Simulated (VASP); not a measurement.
**A slab model of a single sheet of Al2ZnS4**

Aim: model a single sheet of Al2ZnS4 by a slab and find how far its highest filled level lies below the vacuum.

Main program and level: VASP 6.6.1; PBEsol; plane waves and PAW (S, Al, Zn).

### Step 1. Set-up

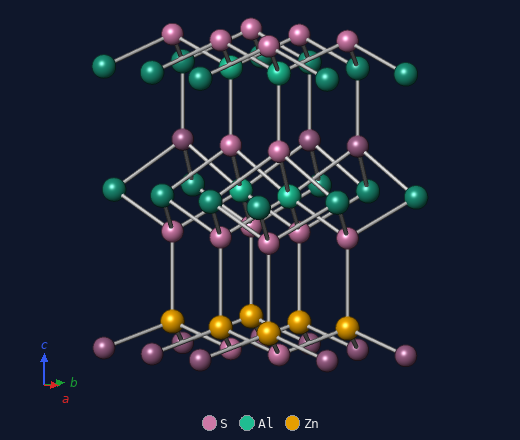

The starting structure, seen from the side, with the c axis up (sulfur pink, aluminium teal, zinc orange). 2×1×1 cells are drawn. Some periodic images of atoms are drawn too.

The cell holds 7 atoms: 4 S, 2 Al and 1 Zn. Cell: a = 3.685 Å, b = 3.685 Å, c = 23.997 Å, α = 90.0°, β = 90.0°, γ = 120.0°. It derives from Al2ZnS4. 1 sheet cut from a layered arrangement of the crystal. Vacuum lies along c.

Structure file:

```cif
data_structure
_symmetry_space_group_name_H-M 'P 1'
_symmetry_Int_Tables_number 1
_cell_length_a 3.6849
_cell_length_b 3.6849
_cell_length_c 23.9971
_cell_angle_alpha 90.000
_cell_angle_beta 90.000
_cell_angle_gamma 120.000
_cell_volume 282.19
loop_
_atom_site_label
_atom_site_type_symbol
_atom_site_fract_x
_atom_site_fract_y
_atom_site_fract_z
_atom_site_occupancy
S1 S 0.00000 0.00000 0.68746 1
S2 S 0.66667 0.33333 0.55665 1
S3 S 0.00000 0.00000 0.45076 1
S4 S 0.66667 0.33333 0.31254 1
Al5 Al 0.66667 0.33333 0.65040 1
Al6 Al 0.33333 0.66667 0.49821 1
Zn7 Zn 0.00000 0.00000 0.34273 1
```

### Step 2. Relaxing the slab

All atoms relax at the fixed cell.

The input, INCAR:

```
SYSTEM = Al2ZnS4
PREC = Normal
ENCUT = 300
EDIFF = 1E-05
NELM = 120
ISMEAR = 0
SIGMA = 0.05
LREAL = .FALSE.
ALGO = Fast
GGA = PS
NBANDS = 28
LORBIT = 11
LWAVE = .FALSE.
LCHARG = .FALSE.
KPAR = 4
IBRION = 2
NSW = 40
ISIF = 2
EDIFFG = -0.03
POTIM = 0.4
MAXMIX = 40
IDIPOL = 3
LDIPOL = .TRUE.
DIPOL = 0.5 0.5 0.5
```

The input, POSCAR:

```
Al2ZnS4
1.0
    3.6848735720      0.0000000000      0.0000000000
   -1.8424367860      3.1911941230      0.0000000000
    0.0000000000      0.0000000000     23.9971466328
S Al Zn
4 2 1
Direct
    0.0000000000      0.0000000000      0.6874628420
    0.6666666670      0.3333333330      0.5566536030
    0.0000000000      0.0000000000      0.4507597440
    0.6666666670      0.3333333330      0.3125371580
    0.6666666670      0.3333333330      0.6504040760
    0.3333333330      0.6666666670      0.4982105460
    0.0000000000      0.0000000000      0.3427260130
```

The input, KPOINTS:

```
Automatic mesh
0
Gamma
9 9 1
0 0 0
```

PAW data sets: S, Al and Zn (PBE family, release 64).

Run with:

```console
$ mpirun -np 4 vasp_std
```

The log of the run:

```text
[banner, memory and clock lines left out]
running    4 mpi-ranks, on    1 nodes
 distrk:  each k-point on    1 cores,    4 groups
 distr:  one band on    1 cores,    1 groups

 POSCAR found type information on POSCAR S AlZn
 POSCAR found :  3 types and       7 ions
|                                                                             |
|               ----> ADVICE to this user running VASP <----                  |
|                                                                             |
|     You enforced a specific xc type in the INCAR file but a different       |
|     [... a line on the potential file left out ...]
|     I HOPE YOU KNOW WHAT YOU ARE DOING!                                     |
|                                                                             |

 LDA part: xc-table for (Slater+PW92), standard interpolation
 POSCAR, INCAR and KPOINTS ok, starting setup
 FFT: planning ... GRIDC
 FFT: planning ... GRID_SOFT
 FFT: planning ... GRID
 WAVECAR not read
 entering main loop
       N       E                     dE             d eps       ncg     rms          rms(c)
DAV:   1     0.213788120337E+03    0.21379E+03   -0.12746E+04   720   0.811E+02
DAV:   2    -0.865790512108E+01   -0.22245E+03   -0.21667E+03   868   0.215E+02
DAV:   3    -0.342112221627E+02   -0.25553E+02   -0.25395E+02   796   0.784E+01
DAV:   4    -0.350895053268E+02   -0.87828E+00   -0.87689E+00   960   0.157E+01
DAV:   5    -0.351111410003E+02   -0.21636E-01   -0.21628E-01   860   0.225E+00    0.122E+01
RMM:   6    -0.335285382206E+02    0.15826E+01   -0.31603E+00   674   0.907E+00    0.953E+00
RMM:   7    -0.339570587077E+02   -0.42852E+00   -0.11658E+00   672   0.486E+00    0.409E+00
RMM:   8    -0.334068151385E+02    0.55024E+00   -0.61527E-01   677   0.342E+00    0.114E+00
RMM:   9    -0.333834119568E+02    0.23403E-01   -0.86450E-02   681   0.188E+00    0.648E-01
RMM:  10    -0.333795829695E+02    0.38290E-02   -0.54710E-02   674   0.101E+00    0.309E-01
RMM:  11    -0.333811821263E+02   -0.15992E-02   -0.10166E-02   694   0.487E-01    0.383E-01
RMM:  12    -0.333790074263E+02    0.21747E-02   -0.22339E-03   825   0.223E-01    0.153E-01
RMM:  13    -0.333787711065E+02    0.23632E-03   -0.43798E-04   686   0.900E-02    0.204E-01
RMM:  14    -0.333791589458E+02   -0.38784E-03   -0.42856E-04   675   0.127E-01    0.101E-01
RMM:  15    -0.333792302265E+02   -0.71281E-04   -0.19108E-04   686   0.817E-02    0.907E-02
RMM:  16    -0.333786175109E+02    0.61272E-03   -0.87779E-05   599   0.380E-02    0.437E-02
RMM:  17    -0.333786234750E+02   -0.59641E-05   -0.18938E-05   457   0.182E-02
   1 F= -.33378623E+02 E0= -.33377461E+02  d E =-.333786E+02
 curvature:   0.00 expect dE= 0.000E+00 dE for cont linesearch  0.000E+00
 trial: gam= 0.00000 g(F)=  0.238E-01 g(S)=  0.000E+00 ort = 0.000E+00 (trialstep = 0.100E+01)
 search vector abs. value=  0.238E-01
 bond charge predicted
       N       E                     dE             d eps       ncg     rms          rms(c)
DAV:   1    -0.333925728914E+02   -0.13955E-01   -0.96797E-01   776   0.515E+00    0.734E-01
RMM:   2    -0.334266754595E+02   -0.34103E-01   -0.40668E-02   673   0.107E+00    0.122E+00
RMM:   3    -0.333972667397E+02    0.29409E-01   -0.10363E-02   694   0.533E-01    0.658E-01
RMM:   4    -0.334011494921E+02   -0.38828E-02   -0.23409E-03   694   0.284E-01    0.624E-01
RMM:   5    -0.333958458444E+02    0.53036E-02   -0.10926E-03   695   0.180E-01    0.308E-01
RMM:   6    -0.333957031656E+02    0.14268E-03   -0.52552E-04   695   0.124E-01    0.824E-02
RMM:   7    -0.333961429564E+02   -0.43979E-03   -0.13891E-04   672   0.591E-02    0.189E-01
RMM:   8    -0.333957845846E+02    0.35837E-03   -0.13886E-04   672   0.516E-02    0.496E-02
RMM:   9    -0.333957524602E+02    0.32124E-04   -0.29954E-05   481   0.269E-02    0.342E-02
RMM:  10    -0.333958068929E+02   -0.54433E-04   -0.20721E-05   457   0.197E-02    0.400E-02
RMM:  11    -0.333957684742E+02    0.38419E-04   -0.51274E-06   421   0.134E-02    0.172E-02
RMM:  12    -0.333957824053E+02   -0.13931E-04   -0.39892E-06   404   0.109E-02    0.211E-02
RMM:  13    -0.333957719660E+02    0.10439E-04   -0.24723E-06   394   0.809E-03    0.722E-03
RMM:  14    -0.333957736336E+02   -0.16676E-05   -0.85027E-07   262   0.450E-03
   2 F= -.33395774E+02 E0= -.33394027E+02  d E =-.171502E-01
[... from here on, the cycles between the ionic steps are left out ...]
   3 F= -.33399408E+02 E0= -.33397524E+02  d E =-.207849E-01
   4 F= -.33407607E+02 E0= -.33405714E+02  d E =-.819871E-02
   5 F= -.33412274E+02 E0= -.33410435E+02  d E =-.128656E-01
   6 F= -.33412566E+02 E0= -.33410705E+02  d E =-.131579E-01
   7 F= -.33413729E+02 E0= -.33411899E+02  d E =-.116314E-02
   8 F= -.33413765E+02 E0= -.33411927E+02  d E =-.119828E-02
   9 F= -.33413825E+02 E0= -.33411971E+02  d E =-.125899E-02
  10 F= -.33413825E+02 E0= -.33411974E+02  d E =-.125829E-02
  11 F= -.33413837E+02 E0= -.33411997E+02  d E =-.127042E-02
 curvature:  -0.46 expect dE=-0.433E-04 dE for cont linesearch -0.244E-08
 trial: gam= 0.08699 g(F)=  0.946E-04 g(S)=  0.000E+00 ort = 0.301E-05 (trialstep = 0.160E+01)
 search vector abs. value=  0.108E-03
 bond charge predicted
       N       E                     dE             d eps       ncg     rms          rms(c)
DAV:   1    -0.334138883128E+02   -0.56039E-04   -0.80237E-03   688   0.379E-01    0.474E-02
RMM:   2    -0.334138144198E+02    0.73893E-04   -0.64894E-04   671   0.121E-01    0.135E-01
RMM:   3    -0.334138772140E+02   -0.62794E-04   -0.12988E-04   652   0.668E-02    0.385E-02
RMM:   4    -0.334139193389E+02   -0.42125E-04   -0.95009E-05   534   0.372E-02    0.176E-02
RMM:   5    -0.334139248026E+02   -0.54637E-05   -0.39295E-05   476   0.231E-02
  12 F= -.33413925E+02 E0= -.33412083E+02  d E =-.881387E-04
 trial-energy change:   -0.000088  1 .order   -0.000078   -0.000151   -0.000004
 step:   1.6447(harm=  1.6447)  dis= 0.00175  next Energy=   -33.413915 (dE=-0.780E-04)
 reached required accuracy - stopping structural energy minimisation
```

It took 86 s on 4 MPI ranks of Intel Xeon Platinum 8175M at 2.50GHz (Skylake/Cascade Lake), shared host; peak memory 0.79 GiB.

The logs omit lines about the potential files and the build; timing stands in the text.

Parts of OUTCAR (step 2):

```text
ion  position               nearest neighbor table
   1  0.000  0.000  0.687-   5 2.31   5 2.31   5 2.31
   2  0.667  0.333  0.557-   5 2.25   6 2.55   6 2.55   6 2.55
   3  0.000  0.000  0.451-   6 2.41   6 2.41   6 2.41   7 2.59
   4  0.667  0.333  0.313-   7 2.25   7 2.25   7 2.25
   5  0.667  0.333  0.650-   2 2.25   1 2.31   1 2.31   1 2.31
   6  0.333  0.667  0.498-   3 2.41   3 2.41   3 2.41   2 2.55   2 2.55   2 2.55
   7  0.000  0.000  0.343-   4 2.25   4 2.25   4 2.25   3 2.59

  LATTYP: Found a hexagonal cell.
 ALAT       =     3.6848735720
 C/A-ratio  =     6.5123392062

 Subroutine GETGRP returns: Found  6 space group operations
 (whereof  6 operations were pure point group operations)

The static configuration has the point symmetry C_3v.

 Found     12 irreducible k-points:

   k-points           NKPTS =     12   k-points in BZ     NKDIM =     12   number of bands    NBANDS=     28

   dimension x,y,z NGX =    16 NGY =   16 NGZ =  108
   dimension x,y,z NGXF=    32 NGYF=   32 NGZF=  216

   ENCUT  =  300.0 eV  22.05 Ry    4.70 a.u.   5.20  5.20 33.89*2*pi/ulx,y,z

   NELECT =      42.0000    total number of electrons

 k-points in reciprocal lattice and weights: Automatic mesh
   0.00000000  0.00000000  0.00000000       0.012
   0.11111111  0.00000000  0.00000000       0.074
   0.22222222  0.00000000  0.00000000       0.074
   0.33333333  0.00000000  0.00000000       0.074
   0.44444444  0.00000000  0.00000000       0.074
   0.11111111  0.11111111  0.00000000       0.074
   0.22222222  0.11111111  0.00000000       0.148
   0.33333333  0.11111111  0.00000000       0.148
   0.44444444  0.11111111  0.00000000       0.074
   0.22222222  0.22222222  0.00000000       0.074
   0.33333333  0.22222222  0.00000000       0.148
   0.33333333  0.33333333  0.00000000       0.025

 dipolmoment           0.000000      0.000000     -0.215675 electrons x Angstroem

 average (electrostatic) potential at core
       1 -93.6129       2 -92.6920       3 -92.0938       4 -90.2678       5 -82.3948
       6 -81.7090       7 -38.0907

 E-fermi :   0.0384

 k-point     1 :       0.0000    0.0000    0.0000
  band No.  band energies     occupation
    ...
     15      -3.0367      2.00000
     16      -3.0367      2.00000
     17      -2.5707      2.00000
     18      -2.5707      2.00000
     19      -1.3415      2.00000
     20       0.1832      0.00004
     21       0.2355      0.00000
     22       0.2355      0.00000
     23       1.5482      0.00000
     24       2.0318      0.00000
    ...

 k-point     2 :       0.1111    0.0000    0.0000
  band No.  band energies     occupation
    ...
     17      -2.9852      2.00000
     18      -2.4918      2.00000
     19      -1.2291      2.00000
     20      -0.5425      2.00000
     21       0.0135      1.51931
     22       0.7519      0.00000
     23       1.9410      0.00000
     24       2.2330      0.00000
     25       2.6989      0.00000
     26       3.0409      0.00000
    ...

 k-point     3 :       0.2222    0.0000    0.0000
  band No.  band energies     occupation
    ...
     17      -3.4317      2.00000
     18      -2.5240      2.00000
     19      -1.9223      2.00000
     20      -1.0728      2.00000
     21      -0.4883      2.00000
     22       0.9025      0.00000
     23       1.5979      0.00000
     24       2.3599      0.00000
     25       3.3611      0.00000
     26       3.6934      0.00000
    ...

  Total       -1.9727899     -1.9727899     -0.3505641     -0.0000000      0.0000000      0.0000000
  in kB      -11.2009796    -11.2009796     -1.9904105     -0.0000000      0.0000000      0.0000000
  external PRESSURE =      -8.1307899 kB  Pullay stress =       0.0000000 kB

  energy-cutoff  :      300.00
  volume of cell :      282.19
      direct lattice vectors                 reciprocal lattice vectors
     3.684873572  0.000000000  0.000000000     0.271379731  0.156681161  0.000000000
    -1.842436786  3.191194123  0.000000000     0.000000000  0.313362322  0.000000000
     0.000000000  0.000000000 23.997146633     0.000000000  0.000000000  0.041671621

 POSITION                                       TOTAL-FORCE (eV/Angst)
 -----------------------------------------------------------------------------------
      0.00000      0.00000     16.50396        -0.000000      0.000000     -0.002500
      1.84244      1.06373     13.36707        -0.000000      0.000000      0.008672
      0.00000      0.00000     10.84230         0.000000      0.000000     -0.000195
      1.84244      1.06373      7.57726        -0.000000      0.000000      0.000773
      1.84244      1.06373     15.56995        -0.000000     -0.000000     -0.006582
     -0.00000      2.12746     11.93653         0.000000     -0.000000     -0.011270
      3.68487      0.00000      8.16304        -0.000000     -0.000000      0.011102
 -----------------------------------------------------------------------------------
    total drift:                               -0.000026     -0.000016     -0.006243

  FREE ENERGIE OF THE ION-ELECTRON SYSTEM (eV)
  ---------------------------------------------------
  free  energy   TOTEN  =       -33.4139248026 eV

  energy  without entropy=      -33.4102412910  energy(sigma->0) =      -33.41208305

 reached required accuracy - stopping structural energy minimisation

 vacuum level on the upper side and lower side of the slab         2.890         6.176

 total charge
# of ion       s       p       d       tot
------------------------------------------
    1        1.323   2.430   0.000   3.753
    2        1.325   2.435   0.000   3.760
    3        1.329   2.403   0.000   3.731
    4        1.320   2.422   0.000   3.742
    5        0.378   0.366   0.000   0.744
    6        0.344   0.317   0.000   0.661
    7        0.580   0.543   9.789  10.912
--------------------------------------------------
tot          6.600  10.914   9.789  27.303

[... 3 further parts left out ...]
```

The PAW data sets were made with PBE, which is usual practice but a small mismatch for other functionals. The run keeps the 6 symmetry operations of its start, so it cannot find a distortion of lower symmetry.

The steps of the relaxation:

```csv
step,energy less that of the first step (eV),largest force (eV/Å)
1,0.0000,0.5067
2,-0.0172,0.2891
3,-0.0208,0.2741
4,-0.0290,0.1899
5,-0.0337,0.1555
6,-0.0339,0.1175
7,-0.0351,0.0305
8,-0.0351,0.0414
9,-0.0352,0.0334
10,-0.0352,0.0326
11,-0.0352,0.0304
12,-0.0353,0.0113
```

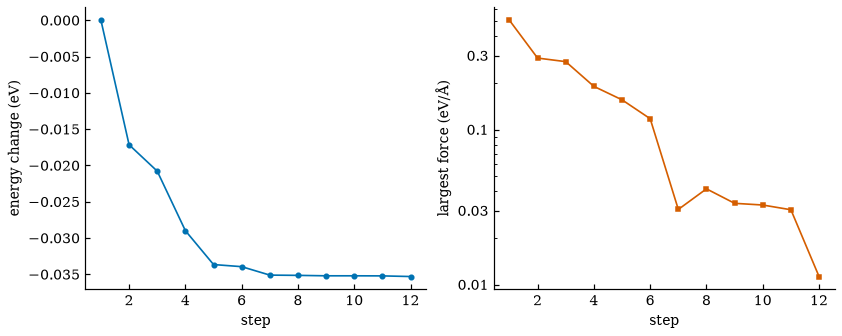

Energy and largest force along the relaxation.

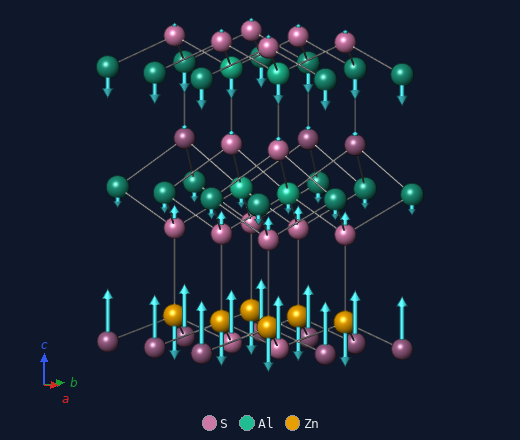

Displacements in the relaxation, exaggerated; the longest in the cell stands for 0.08 Å. 2×1×1 cells are drawn. Some periodic images of atoms are drawn too.

The atoms that moved most (Å):

```
atom     dx     dy      dz  length
  S4  0.000  0.000   0.077   0.077
 Zn7  0.000  0.000  -0.061   0.061
 Al5  0.000  0.000  -0.038   0.038
  S3  0.000  0.000   0.025   0.025
 Al6  0.000  0.000  -0.019   0.019
  S2  0.000  0.000   0.009   0.009
  S1  0.000  0.000   0.007   0.007
```

Final coordinates:

```xyz
7
Lattice="3.6849 0.0000 0.0000 -1.8424 3.1912 0.0000 0.0000 0.0000 23.9971" Properties=species:S:1:pos:R:3
S     0.0000    0.0000   16.5040
S     1.8424    1.0637   13.3671
S     0.0000    0.0000   10.8423
S     1.8424    1.0637    7.5773
Al    1.8424    1.0637   15.5699
Al    0.0000    2.1275   11.9365
Zn    0.0000    0.0000    8.1630
```

Numbers from this step:

| Property | Result |
| --- | --- |
| electronic cycles | 90 |
| electrons | 42 |
| free energy (TOTEN) | -33.41 eV |
| energy at zero smearing | -33.41 eV |
| Fermi energy | 0.0384 eV |
| metallic | yes |
| dipole moment | 0, 0, -0.2157 e·Å |

The run ended after 12 ionic steps, 0.035 eV below its first step, once the forces on the free atoms met EDIFFG = -0.03.

VASP counts the dipole in electrons times Å, so a positive number points the physical dipole along −c.

(Continued in part 2 of 3.)

[Lines on the potential files, build, host, timing and source positions are cut from VASP's logs without a mark.]

[Logs are printed without paths, hosts, clocks, repeated set-up lines and the standing remarks that a program may print on its own settings, such as how far it seeks lower states.]

[Hosts, paths, dates, database ids (printed as entryN), source tags and the programs' standing remarks are cut or masked in the printed files.]

[Runs that stopped without an error message from VASP are left out.]

[In band tables of VASP the shares of atoms and orbitals are scaled to a sum of 1 inside the atoms' spheres.]
